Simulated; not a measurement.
# BN: zone-centre modes as displacements

BN (space group Fmm2, No. 42). The arrows show how the atoms move in three of the vibrations at the zone centre; half a period later all arrows turn round. Modes computed with LDA by linear response (a plane-wave cutoff of 420 eV and 10 × 10 × 10 k-points).

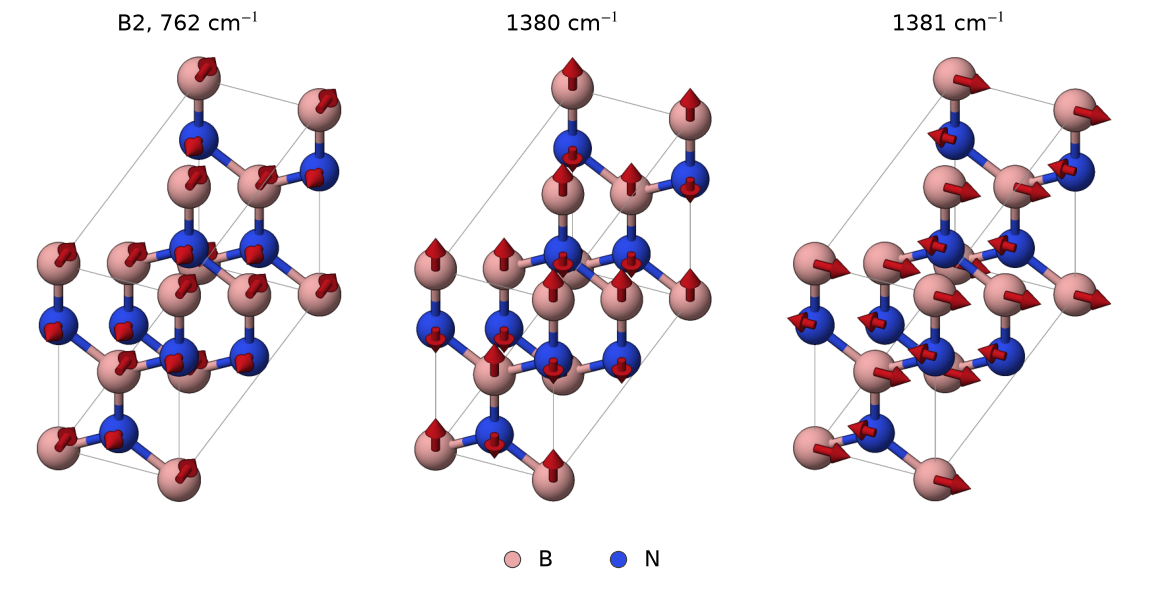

The B2 mode at 762 cm⁻¹: the B and N atoms move against each other, B 1.3 times as far as N, the inverse of their mass ratio. It absorbs infrared light. The mode at 1380 cm⁻¹: the B and N atoms move against each other, B 1.3 times as far as N, the inverse of their mass ratio. It absorbs infrared light. The mode at 1381 cm⁻¹: the B and N atoms move against each other, B 1.3 times as far as N, the inverse of their mass ratio. It absorbs infrared light. The electric field that a polar vibration sets up near the zone centre splits off a longitudinal mode at a higher frequency, which isn't drawn here.

This is not the usual form of BN, which has the space group P6₃/mmc.

Cost of the run (DFPT phonons, LDA, BN, 2 atoms, k-mesh 10×10×10, cutoff 420 eV): 24 s of wall time on 4 threads of AMD EPYC 7R13 (Zen 3), shared host.
